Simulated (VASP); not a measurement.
# Neighbours in Ni₃Si, shell by shell

Ni₃Si in the cubic space group Pm3̄m, a = 3.426 Å. Cell and atoms were relaxed with LDA in VASP.

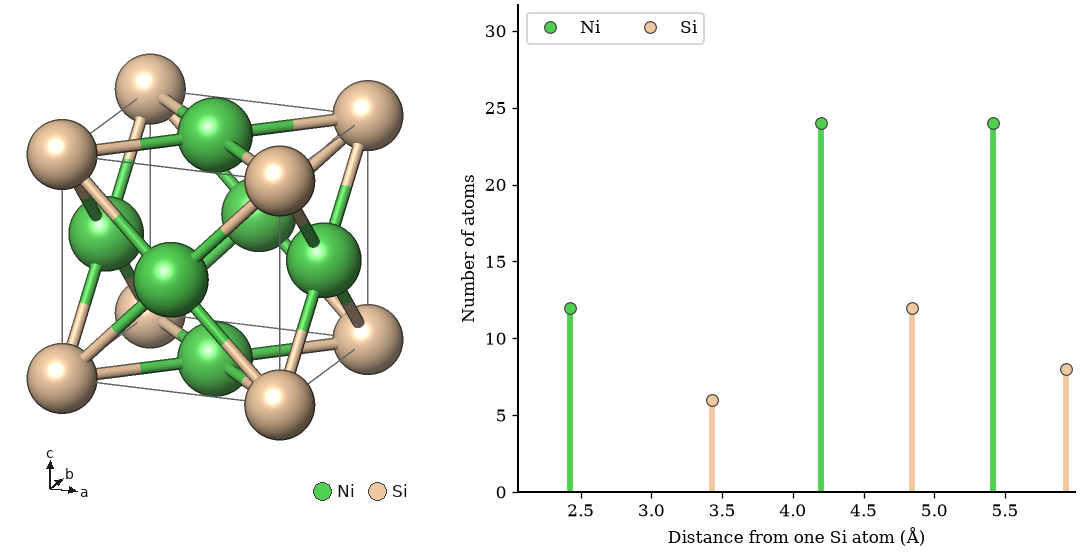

Counting outward from one Si, the atoms come in shells: 12 Ni at 2.42 Å, 6 Si at 3.43 Å, 24 Ni at 4.20 Å and 12 Si at 4.85 Å. These are the distances at which a pair distribution function of the crystal peaks. The nearest other Si atoms lie 3.43 Å away, 1.41 times as far as the first shell.

```
distance (Å)  element  atoms
       2.423       Ni     12
       3.426       Si      6
       4.197       Ni     24
       4.846       Si     12
       5.418       Ni     24
       5.935       Si      8
```

The run says nothing on whether this crystal structure is the stable one.

The run (VASP, relaxation (driven by ASE), LDA, spin-polarised, SiNi3, 4 atoms, k-mesh 9×9×9, cutoff 400 eV) took 19 s on 4 MPI ranks of Intel Xeon 6975P-C (Granite Rapids), shared host.
